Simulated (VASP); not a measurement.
# Density of states of NbB₂

NbB₂ in the hexagonal space group P6/mmm, a = 3.087 Å and c = 3.306 Å. Calculated in VASP with the PBEsol functional (12 × 12 × 10 k-points). Zero is the Fermi level.

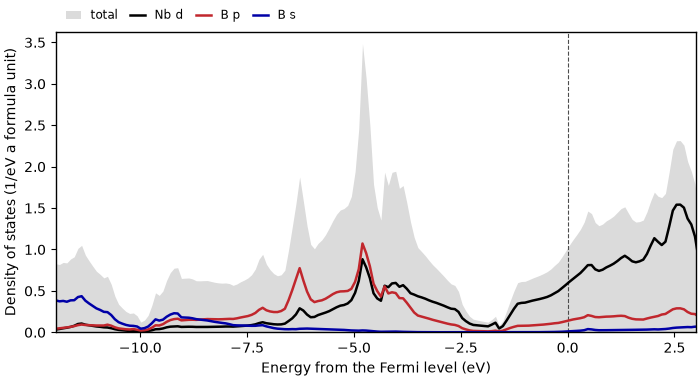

At the Fermi level there are 1.0 states per eV and formula unit; within 0.3 eV of it the states are mostly Nb d (about 60 %), then B p (15 %). That is more than the 0.53 that the 2 eV below average. The curves by orbital and the shares of the total count only what lies inside spheres round the atoms; the rest lies between them.

Run time: 58 s on 2 MPI ranks of AMD EPYC 7R43 (Zen 3), shared host (VASP, SCF and DOS, PBEsol, NbB2, 3 atoms, k-mesh 12×12×10, cutoff 420 eV).
